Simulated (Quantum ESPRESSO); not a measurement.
## ZnSe (Stilleite): from the cell to the phonon bands

Wanted: phonon bands, density of states and zone-centre response of ZnSe (Stilleite).

Method: DFT LDA, scalar-relativistic, plane waves, JTH PAW pseudopotentials, in Quantum ESPRESSO 7.5.

The experiments to compare with:

“Phonon-based partition of (ZnSe-like) semiconductor mixed crystals on approach to their pressure-induced structural transition” (2020, arxiv:2008.07187) quotes from earlier work for ZnSe, zincblende (pure ZnSe, earlier work): Raman mode (TO) about 207 cm⁻¹ [Literature Raman frequency quoted as a normalising parameter in the cross-section model].

This is a report of a sequence of runs, with most program output left out.

## Step 1: Starting point

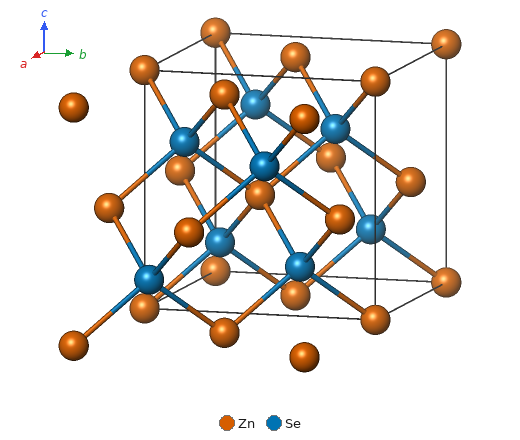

Start, viewed slightly off an axis; zinc orange, selenium blue. 2×1×1 cells are drawn. This picture shows the conventional cell, with its axes. Bonds to atoms that aren't drawn are left out. Some periodic images of atoms are drawn too.

## Step 2: A probe with smearing

A cheap run with smearing and empty bands tells whether the crystal has a gap, which decides between fixed occupations and smearing later on.

probe.in

```
&CONTROL
  calculation = 'scf'
  prefix      = 'x'
  outdir      = './tmp'
  pseudo_dir  = './pseudo'
  tprnfor     = .true.
  tstress     = .true.
  verbosity   = 'high'
/
&SYSTEM
  ibrav       = 2
  celldm(1)   = 10.71021178
  nat         = 2
  ntyp        = 2
  ecutwfc     = 50.0
  ecutrho     = 250.0
  occupations = 'smearing'
  smearing    = 'gaussian'
  degauss     = 0.01
/
&ELECTRONS
  conv_thr         = 1.0d-07
  mixing_beta      = 0.7
  electron_maxstep = 100
/
ATOMIC_SPECIES
 Zn     65.3800  Zn.upf
 Se     78.9710  Se.upf
ATOMIC_POSITIONS crystal
 Zn     0.000000000   0.000000000   0.000000000
 Se     0.250000000   0.250000000   0.250000000
K_POINTS automatic
 6 6 6 0 0 0
```

Launch:

```sh
OMP_NUM_THREADS=1 mpirun -n 4 pw.x -nk 4 -in probe.in > probe.out
```

The job ended after 3.9 s (4 MPI ranks of Intel Xeon 6975P-C (Granite Rapids), shared host; 14 s of CPU time).

Numbers from this step:

```
volume per atom   : 22.76 Å³
pressure          : -2.433 GPa
gap on the k-mesh : 1.032 eV
```

A gap of 1.0 eV opens on this mesh, so the crystal is taken as an insulator; the start stands at -2.4 GPa.

## Step 3: Relaxing the cell and atoms

The relaxation runs at a cutoff a fifth above that of the response, since stress converges more slowly with the basis than frequencies do. Forces and stress are brought to rest with tight thresholds.

relax.in

```
&CONTROL
  calculation   = 'vc-relax'
  prefix        = 'x'
  outdir        = './tmp'
  pseudo_dir    = './pseudo'
  tprnfor       = .true.
  tstress       = .true.
  forc_conv_thr = 2.0d-05
  etot_conv_thr = 1.0d-07
  nstep         = 40
/
&SYSTEM
  ibrav       = 2
  celldm(1)   = 10.71021178
  nat         = 2
  ntyp        = 2
  ecutwfc     = 60
  ecutrho     = 300.0
  occupations = 'fixed'
  nbnd        = 11
/
&ELECTRONS
  conv_thr         = 1.0d-11
  mixing_beta      = 0.7
  electron_maxstep = 100
/
&IONS
/
&CELL
  press_conv_thr = 0.2
/
ATOMIC_SPECIES
 Zn     65.3800  Zn.upf
 Se     78.9710  Se.upf
ATOMIC_POSITIONS crystal
 Zn     0.000000000   0.000000000   0.000000000
 Se     0.250000000   0.250000000   0.250000000
K_POINTS automatic
 8 8 8 0 0 0
```

Launch:

```sh
OMP_NUM_THREADS=1 mpirun -n 4 pw.x -nk 4 -in relax.in > relax.out
```

It took 52 s on 4 MPI ranks.

Step by step:

```tsv
step	energy less that of the first step (eV)	largest force (eV/Å)	pressure (GPa)	volume (Å³)
1	0.0000	0.0000	-3.46	45.51
2	-0.0147	0.0000	-2.44	44.72
3	-0.0264	0.0000	-0.70	43.54
4	-0.0273	0.0000	0.05	43.08
5	-0.0273	0.0000	0.00	43.11
6	-0.0273	0.0000	0.00	43.11
7	-0.0266	0.0000	-0.01	43.11
```

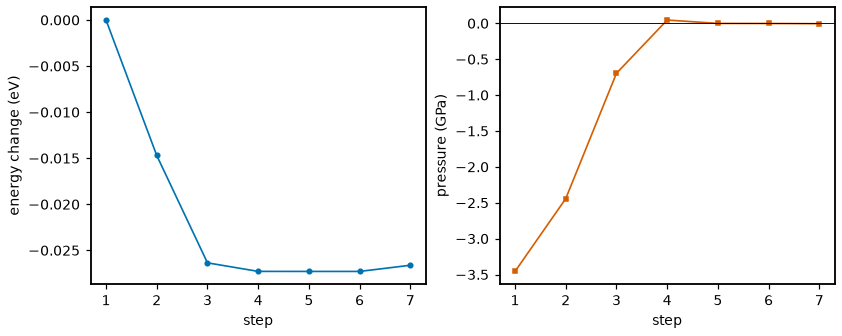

Energy and pressure along the relaxation.

```tsv
conventional cell, symmetrised	before	after	change
a (Å)	5.668	5.566	-1.8 %
b (Å)	5.668	5.566	-1.8 %
c (Å)	5.668	5.566	-1.8 %
volume (Å³/atom)	22.76	21.56	-5.3 %
```

The relaxed structure:

```
CELL_PARAMETERS angstrom
-2.78307 0.00000 2.78307
0.00000 2.78307 2.78307
-2.78307 2.78307 0.00000
ATOMIC_POSITIONS crystal
Zn 0.00000 0.00000 0.00000
Se 0.25000 0.25000 0.25000
```

The last row of the table of steps is pw.x's closing run on a basis chosen anew for the final cell, so its energy can jump.

Numbers from this step:

```
volume per atom   : 21.56 Å³
pressure          : -0.005 GPa
gap on the k-mesh : 1.256 eV
```

The volume changes by -5.3 % from the cell with which this run began.

## Step 4: Ground state

The response is built on this ground state, so it is converged far tighter than an energy would need. With a gap, occupations are fixed, which also allows the response to an electric field.

scf.in

```
&CONTROL
  calculation = 'scf'
  prefix      = 'x'
  outdir      = './tmp'
  pseudo_dir  = './pseudo'
  tprnfor     = .true.
  tstress     = .true.
/
&SYSTEM
  ibrav       = 2
  celldm(1)   = 10.51846804
  nat         = 2
  ntyp        = 2
  ecutwfc     = 50.0
  ecutrho     = 250.0
  occupations = 'fixed'
  nbnd        = 11
/
&ELECTRONS
  conv_thr         = 1.0d-12
  mixing_beta      = 0.7
  electron_maxstep = 100
/
ATOMIC_SPECIES
 Zn     65.3800  Zn.upf
 Se     78.9710  Se.upf
ATOMIC_POSITIONS crystal
 Zn     0.000000000   0.000000000   0.000000000
 Se     0.250000000   0.250000000   0.250000000
K_POINTS automatic
 8 8 8 0 0 0
```

Launch:

```sh
OMP_NUM_THREADS=1 mpirun -n 4 pw.x -nk 4 -in scf.in > scf.out
```

Elapsed: 5.4 s, on 4 MPI ranks.

This step gave:

```
pressure : 0.03500 GPa
```

The cell stands at 0.035 GPa, close enough for phonons.

## Step 5: Linear response on the mesh

Linear response treats each wavevector in the unit cell, with no supercell; the 4×4×4 mesh fixes the range of the force constants to be had.

ph.in

```
phonons
&INPUTPH
  prefix = 'x'
  outdir = './tmp'
  fildyn = 'x.dyn'
  tr2_ph = 1.0d-18
  epsil  = .true.
  ldisp  = .true.
  nq1    = 4
  nq2    = 4
  nq3    = 4
/
```

Launch:

```sh
OMP_NUM_THREADS=1 mpirun -n 4 ph.x -nk 4 -in ph.in > ph.out
```

Elapsed: 23 min, on 4 MPI ranks; 1.5 h of CPU time.

Read from the output:

```
miss of the charge sum rule                                        : 0.04812 e
largest acoustic frequency at the zone centre before the sum rule  : 4.21 cm⁻¹
highest optical zone-centre mode (no LO-TO term)                   : 219.2 cm⁻¹
lowest optical zone-centre mode                                    : 219.2 cm⁻¹
mean high-frequency dielectric constant                            : 8.144
largest Born charge in size (third of the trace)                   : 2.035 e
lowest mode on the q mesh (acoustic ones at the zone centre apart) : 44.03 cm⁻¹
```

Frequencies (cm⁻¹) at each irreducible wavevector; negative means imaginary. Frequencies by wavevector:

```tsv
q (fractions)	star	mode 1	mode 2	mode 3	mode 4	mode 5	mode 6
0 0 0	1	4.21	4.21	4.21	219.2	219.2	219.2
0 0 0.25	8	44.03	44.03	116	219.6	219.6	243.5
0 0 -0.5	4	54.16	54.16	175.6	221.4	221.4	221.8
0 0.25 0.25	6	60.91	60.91	118.9	220	220	244.6
0 0.25 -0.5	24	67.08	88.31	163.6	214	221.9	233.3
0 0.25 -0.25	12	61.66	88.44	147.1	215.8	219.8	237.1
0 -0.5 -0.5	3	69.82	69.82	200.4	206.7	224.4	224.4
0.25 -0.5 -0.25	6	84.17	94.83	186.1	187	225.9	235.6
```

Born charge (rows field, columns displacement), before the sum rule (e), principal values of the symmetric part by kind of site:

```tsv
atom	atoms with these values	low	middle	high	mean
Zn1	1	1.99	1.99	1.99	1.99
Se2	1	-2.04	-2.04	-2.04	-2.04
```

In full for Se2:

```
-2.04  0.00  0.00
 0.00 -2.04  0.00
 0.00  0.00 -2.04
```

High-frequency dielectric tensor:

```
8.14 0.00 0.00
0.00 8.14 0.00
0.00 0.00 8.14
```

The acoustic modes at Γ come out as far as 4.2 cm⁻¹ from zero, where they should vanish, a small numerical error; the Born charges miss their sum rule by 0.048 e, which is fair.

## Step 6: Fourier transform to real space

The dynamical matrices of the mesh are Fourier-transformed to force constants in real space, after the long-range dipole part is taken out.

q2r.in

```
&INPUT
  fildyn = 'x.dyn'
  zasr   = 'simple'
  flfrc  = 'x.fc'
/
```

Launch:

```sh
q2r.x < q2r.in > q2r.out
```

Elapsed: 0.75 s, on 1 thread.

## Step 7: Interpolated phonon bands

From the force constants any wavevector is cheap; points of the mesh come back as solved, but for the sum rule and, in polar crystals, the LO-TO term at Γ; the rest is interpolation.

matdyn.in

```
&INPUT
  asr              = 'simple'
  flfrc            = 'x.fc'
  flfrq            = 'x.freq'
  flvec            = 'x.modes'
  q_in_band_form   = .true.
  q_in_cryst_coord = .true.
/
8
  0.0000000   0.0000000   0.0000000  12  ! GAMMA
 -0.0000000   0.5000000   0.5000000  12  ! X
 -0.0000000   0.6250000   0.3750000   1  ! U
 -0.3750000   0.3750000   0.0000000  12  ! K
  0.0000000   0.0000000   0.0000000  12  ! GAMMA
 -0.0000000   0.5000000   0.0000000  12  ! L
 -0.2500000   0.5000000   0.2500000  12  ! W
 -0.0000000   0.5000000   0.5000000   1  ! X
```

Launch:

```sh
matdyn.x -in matdyn.in > matdyn.out
```

Wall time 0.66 s (1 thread).

Read from the output:

| Item | Value |
| --- | --- |
| lowest frequency on the path | 0 cm⁻¹ |

Matdyn.x, sum rule simple. Phonon branches along the path, in cm⁻¹:

```tsv
point	branch 1	branch 2	branch 3	branch 4	branch 5	branch 6
Γ	0	0	0	219	219	253
X	70	70	200	207	224	224
U	70	91	184	199	222	236
jump to K	70	91	184	199	222	236
Γ	0	0	0	219	219	253
L	54	54	176	221	221	222
W	84	95	186	187	226	236
X	70	70	200	207	224	224
```

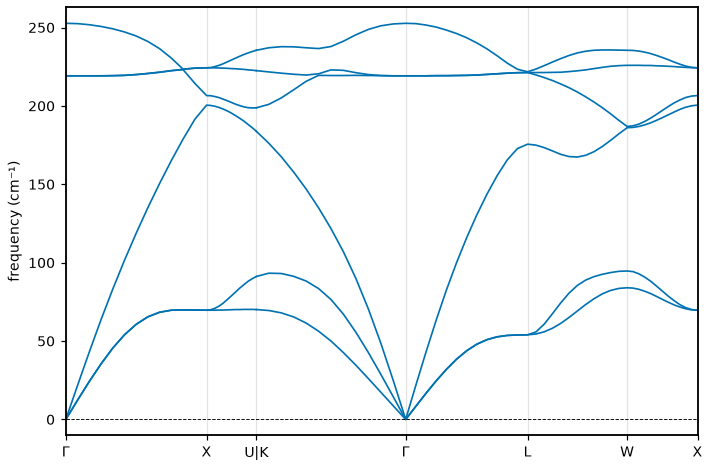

Phonon branches along the path.

All branches are real along the path.

## Step 8: Density of states

Sums over the zone need many more wavevectors than were solved, so the interpolation is sampled on a dense mesh.

matdyn.in

```
&INPUT
  asr    = 'simple'
  flfrc  = 'x.fc'
  dos    = .true.
  fldos  = 'x.dos'
  nk1    = 14
  nk2    = 14
  nk3    = 14
  deltaE = 0.3
/
```

Launch:

```sh
matdyn.x -in matdyn.in > matdyn.out
```

Wall time 5 s (1 thread).

Numbers from this step:

```
share of modes beyond 3i cm⁻¹ on the dense interpolated mesh : 0
zero-point energy per atom                                   : 29.89 meV
heat capacity at 300 K                                       : 23.54 J/(mol atoms K)
vibrational entropy at 300 K                                 : 35.45 J/(mol atoms K)
```

The phonon density of states has structure finer than the step of the table below, so its rows give means over 20 cm⁻¹, whole bins alone (the curve runs from 0 to 252 cm⁻¹). Peaks (cm⁻¹: height): total 70.5: 0.0834, 220.5: 0.296, 235.5: 0.147; Se 70.5: 0.0358, 220.5: 0.152, 235.5: 0.0912; Zn 70.5: 0.0476, 220.5: 0.143, 235.5: 0.0557.

Tetrahedra. The phonon density of states by wavenumber; means over each step; values in 1/cm⁻¹/cell:

```tsv
wavenumber (cm⁻¹)	total	Se	Zn
20	0.00120	6.4e-4	5.6e-4
40	0.00723	0.00371	0.00352
60	0.0389	0.0182	0.0208
80	0.0476	0.0196	0.0279
100	0.00933	0.00386	0.00546
120	0.00447	0.00232	0.00215
140	0.00837	0.00423	0.00414
160	0.0205	0.00994	0.0106
180	0.0116	0.00651	0.00508
200	0.0156	0.00719	0.00839
220	0.0901	0.0473	0.0428
240	0.0449	0.0264	0.0186
```

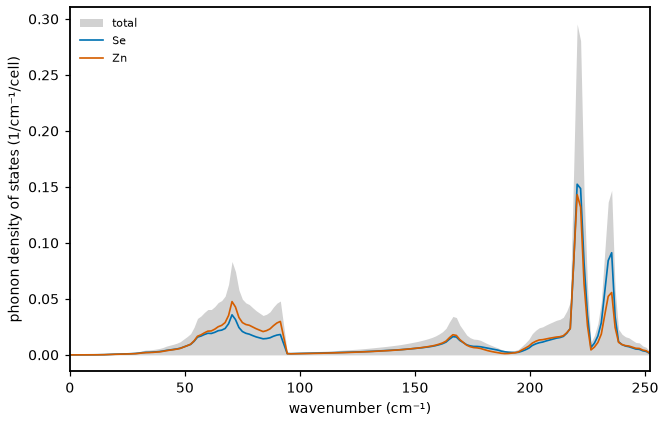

Phonon density of states against wavenumber.

Harmonic thermodynamic functions per atom, summed over the density of states scaled to three modes an atom; melting is ignored. Thermodynamic functions:

```tsv
T (K)	F_vib (meV/atom)	S (J/mol-atom/K)	C_V (J/mol-atom/K)
0	29.89	0	0
50	29.13	4.525	7.893
100	24.66	12.74	16.05
200	4.04	26.19	21.98
300	-28.17	35.45	23.54
400	-68.63	42.32	24.14
500	-115.4	47.74	24.42
600	-167.2	52.21	24.58
700	-223.4	56	24.68
800	-283.2	59.3	24.74
900	-346.2	62.22	24.78
1000	-412	64.83	24.81
```

At 300 K the heat capacity has reached 94 % of the Dulong-Petit value.

## Step 9: Modes with the sum rule

A rigid shift of the crystal must cost nothing, but grids and finite bases break this; the acoustic sum rule is imposed before the matrix is diagonalised again. With Born charges the intensities follow, and the static dielectric tensor.

dynmat.in

```
&INPUT
  fildyn = 'x.dyn1'
  asr    = 'simple'
  fileig = 'dynmat.eig'
  lperm  = .true.
/
```

Launch:

```sh
dynmat.x -in dynmat.in > dynmat.out
```

Wall time 0.65 s (1 thread).

This step gave:

```yaml
mean_static_dielectric_constant: 10.83
```

Unit eigenvectors of the mass-weighted matrix after the sum rule; no LO-TO term. The modes at Γ (shares of kinetic energy by element, %):

```tsv
mode	frequency (cm⁻¹)	symmetry	Zn %	Se %
1	0.0	acoustic	45	55
2	0.0	acoustic	45	55
3	0.0	acoustic	45	55
4	219.2	T2	55	45
5	219.2	T2	55	45
6	219.2	T2	55	45
```

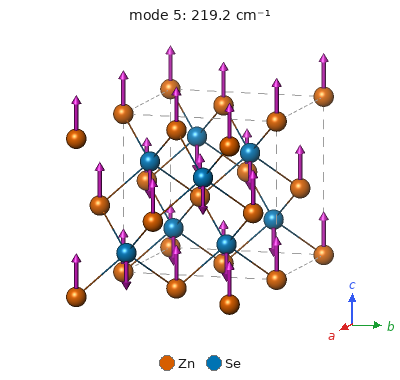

Displacement patterns of mode 5 at Γ; arrows are exaggerated. Bonds to atoms that aren't drawn are left out. 2×1×1 conventional cells are drawn. Some periodic images of atoms are drawn too.

Degenerate modes summed, no LO-TO term. Lines of the infrared spectrum (strongest = 100):

```tsv
position (cm⁻¹)	lines merged	label	IR intensity, relative
219	3	T2	100
```

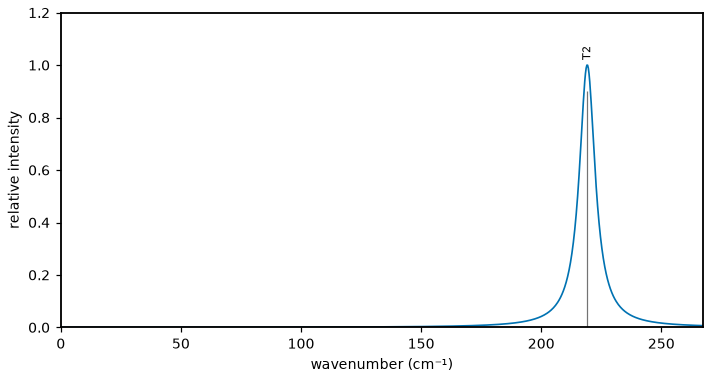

The infrared spectrum, broadened with Lorentzians of width 8 cm⁻¹; bars mark the lines.

Static dielectric tensor (ions relaxed, fixed cell):

```
10.83  0.00  0.00
 0.00 10.83  0.00
 0.00  0.00 10.83
```

The rule moves no optical mode by more than 0.1 cm⁻¹.

## Step 10: Sum rules set otherwise (asr crystal)

The rule can be imposed in more than one way; the choices should agree where the raw error is small.

dynmat.in

```
&INPUT
  fildyn = 'x.dyn1'
  asr    = 'crystal'
  fileig = 'dynmat.eig'
  lperm  = .true.
/
```

Launch:

```sh
dynmat.x -in dynmat.in > dynmat.out
```

Run time: 0.68 s. Hardware: 1 thread.

Zone-centre frequencies as printed; negative means imaginary. Modes:

```tsv
mode	frequency (cm⁻¹)
1	0
2	0
3	0
4	219.2
5	219.2
6	219.2
```

Against the first rule no mode moves by more than 0.1 cm⁻¹.

## Step 11: Sum rules set otherwise: a sum rule for molecules or wires on a crystal

This rule also removes rotations, which suits wires and not a crystal; it is tried to see the harm.

dynmat.in

```
&INPUT
  fildyn = 'x.dyn1'
  asr    = 'one-dim'
  fileig = 'dynmat.eig'
  lperm  = .true.
/
```

Launch:

```sh
dynmat.x -in dynmat.in > dynmat.out
```

It took 0.65 s on 1 thread.

The run ended normally, but on settings that are not sound.

The fault: a sum rule for molecules or wires on a crystal; 1 optical mode is projected out to zero frequency, as if it were a rotation, and the static dielectric tensor is spoilt.

For a crystal the rule has to be 'simple' or 'crystal'.

Zone-centre frequencies as printed; negative means imaginary. Modes:

```tsv
mode	frequency (cm⁻¹)
1	0
2	0
3	0
4	0
5	219.2
6	219.2
```

## Step 12: The LO-TO splitting (1 0 0)

A longitudinal polar mode sets up a macroscopic field that stiffens it; the term hangs on the direction from which q goes to zero.

dynmat.in

```
&INPUT
  fildyn = 'x.dyn1'
  asr    = 'simple'
  fileig = 'dynmat.eig'
  q(1)   = 1.0
  q(2)   = 0.0
  q(3)   = 0.0
/
```

Launch:

```sh
dynmat.x -in dynmat.in > dynmat.out
```

The job ended after 0.67 s (1 thread).

Read from the output:

| Item | Value |
| --- | --- |
| highest mode moved by the LO-TO term | 252.7 cm⁻¹ |

Zone-centre frequencies as printed; negative means imaginary. Modes:

```tsv
mode	frequency (cm⁻¹)
1	0
2	0
3	0
4	219.2
5	219.2
6	252.7
```

The field moves one mode, from 219 to 253 cm⁻¹; the others stay.

## Step 13: The dispersion under another sum rule (asr all)

The sum rule corrects the force constants themselves, so it can shift branches at any wavevector, low ones most.

matdyn.in

```
&INPUT
  asr              = 'all'
  flfrc            = 'x.fc'
  flfrq            = 'x.freq'
  flvec            = 'x.modes'
  q_in_band_form   = .true.
  q_in_cryst_coord = .true.
/
8
  0.0000000   0.0000000   0.0000000   8  ! GAMMA
 -0.0000000   0.5000000   0.5000000   8  ! X
 -0.0000000   0.6250000   0.3750000   1  ! U
 -0.3750000   0.3750000   0.0000000   8  ! K
  0.0000000   0.0000000   0.0000000   8  ! GAMMA
 -0.0000000   0.5000000   0.0000000   8  ! L
 -0.2500000   0.5000000   0.2500000   8  ! W
 -0.0000000   0.5000000   0.5000000   1  ! X
```

Launch:

```sh
matdyn.x -in matdyn.in > matdyn.out
```

Run time: 0.7 s. Hardware: 1 thread.

At the labelled points the branches move by no more than 0.3 cm⁻¹. The log warns that this rule wants the long-range part of the force constants stored apart (write_lr, read_lr) in a polar crystal, which was not done.

## Step 14: Summary of results

```json
{
  "space group after relaxation": "F-43m",
  "volume per atom": "21.6 Å³",
  "gap on the k-mesh": "1.26 eV",
  "highest optical zone-centre mode (no LO-TO term)": "219.2 cm⁻¹",
  "highest mode moved by the LO-TO term": "252.7 cm⁻¹",
  "mean high-frequency dielectric constant": "8.14",
  "largest Born charge in size (third of the trace)": "2.04 e",
  "mean static dielectric constant": "10.8",
  "q mesh": "4×4×4",
  "lowest mode on the q mesh (acoustic ones at the zone centre apart)": "44.0 cm⁻¹",
  "zero-point energy per atom": "29.9 meV",
  "heat capacity at 300 K": "23.5 J/(mol atoms K)",
  "vibrational entropy at 300 K": "35.5 J/(mol atoms K)",
  "imaginary modes on the q mesh": "none"
}
```

What this shows: ZnSe (Stilleite) is dynamically stable on the 4×4×4 mesh; its spectrum reaches 253 cm⁻¹. At the LDA level the optical modes of ZnSe (Stilleite) at the zone centre (no LO-TO term) lie at 219 cm⁻¹. Along the directions run, the highest mode that the macroscopic field moves lies at 253 cm⁻¹. Lattice motion raises the mean dielectric constant from 8.144 to 10.83. The Born charge of Se is -2.035 e against a formal charge of -2, close to the ionic value. The Lyddane-Sachs-Teller relation holds: (ωLO/ωTO)² is 1.33 and ε₀/ε∞ is 1.33. These are harmonic frequencies at zero temperature: anharmonic shifts and linewidths and thermal expansion are left out.

Comparison with the measured values:

| quantity | measured | LDA JTH, Quantum ESPRESSO |
| --- | --- | --- |
| Raman mode, TO (cm⁻¹) | 207 | 219 (+5.9 %) |

Measured values from arxiv:2008.07187 (2020).

Verdict: The Raman mode is off by +5.9 %: fair agreement. The grades are ours: good and fair within 3 and 7 % for the Raman mode. Zero-point motion and thermal expansion are not in the computed Raman mode.

[Host names and launcher messages were left out of these logs when they were recorded.]

[Logs are printed without paths, hosts, clocks, repeated set-up lines and the standing remarks that a program may print on its own settings, such as how far it seeks lower states.]

[Hosts, paths, dates, database ids (printed as entryN), source tags and the programs' standing remarks are cut or masked in the printed files.]
